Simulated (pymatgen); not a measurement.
# Diffraction lines of V₂CuS₄

V₂CuS₄ is cubic, space group Fd3̄m (No. 227). This is a computed pattern, not a measured one: kinematic X-ray intensities for X-rays of 0.5 Å from 1° to 25°, with B factors of 0.3 to 0.5 Å² and neutral spherical atoms. Lines under 2 % of the strongest are left out. Each line is drawn as a peak 0.10° wide.

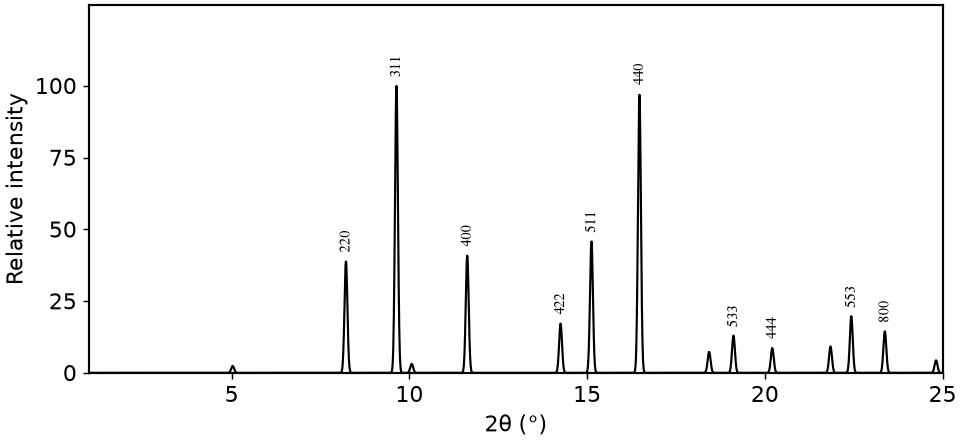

## Questions

1. Which spacing of lattice planes gives the strongest line?
2. Where would the line at 15.12° stand with Cr Kα radiation (2.291 Å)?
3. The line at 15.12° is (511). How long is the edge of the cubic cell?

## Answers

1. d = λ / (2 sin θ) = 0.5000 / (2 × sin 4.820°) = 2.975 Å; the planes are (311).
2. The spacing stays at 1.900 Å, so sin θ = 2.291 / (2 × 1.900) = 0.6029 and 2θ = 74.2°.
3. a = d√27 = 1.900 × 5.196 = 9.87 Å.

Run time: 1.9 s on 1 thread of Arm Neoverse V1, shared host (pymatgen, X-ray powder pattern, V2CuS4).
